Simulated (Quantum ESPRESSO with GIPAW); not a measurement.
# Reading a static ¹⁹F powder pattern: MgF₂

MgF₂ (space group Pnnm, No. 58). Shieldings were computed by the GIPAW method with PBEsol in Quantum ESPRESSO, after the atoms had been relaxed in the given cell. A straight line, fitted to 13 measured shifts of other solids with a scatter of 7.0 ppm, turns shielding into shift; the zero is CFCl₃. The plot shows what the F site would give in a powder that doesn't spin, from the shielding tensor alone; couplings to other nuclei are left out, and 0.78 ppm of broadening is added. The tensor is scaled by the slope of the line, as the shift is.

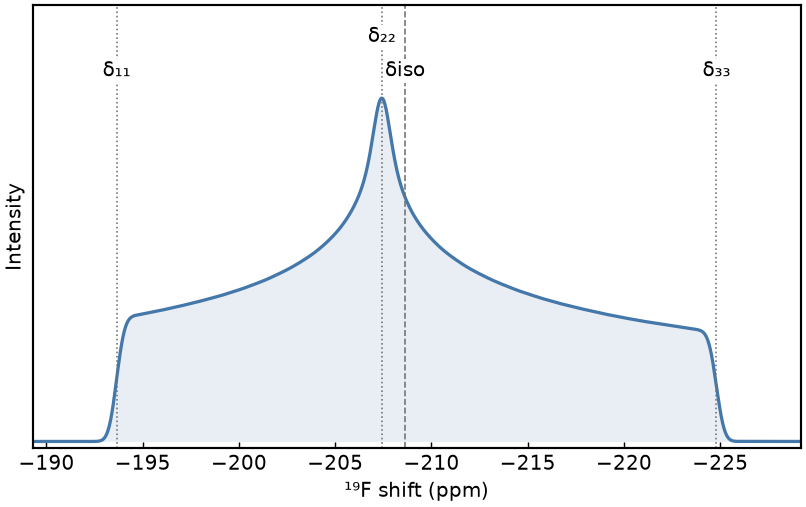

## Read from the plot

1. At which shifts do the tensor's principal values lie?
2. Where would the line stand under fast magic-angle spinning?
3. How large is the span?

## Answers

1. −193.6, −207.4 and −224.8 ppm: the two ends and the peak between them.
2. At their mean, −208.6 ppm.
3. 31.2 ppm.

Each F atom has three Mg at 2.02 Å. This is not the usual form of MgF₂, which has the space group P4₂/mnm.

Wall times in the study that this comes from, which may hold more runs than are used here (PBEsol, MgF2, 6 atoms, k-mesh 4×4×6, cutoff 65 Ry), all on 4 MPI ranks of Arm Neoverse V1, shared host:

| program | run | wall time |
| --- | --- | --- |
| Quantum ESPRESSO's pw.x | SCF | 17 s |
| Quantum ESPRESSO's gipaw.x | NMR shieldings | 6.3 min |

Each time is that of one step. Some steps read the files of earlier runs, which need not all be listed here.

[This study's Quantum ESPRESSO runs used a patched development version (8.0dev).]
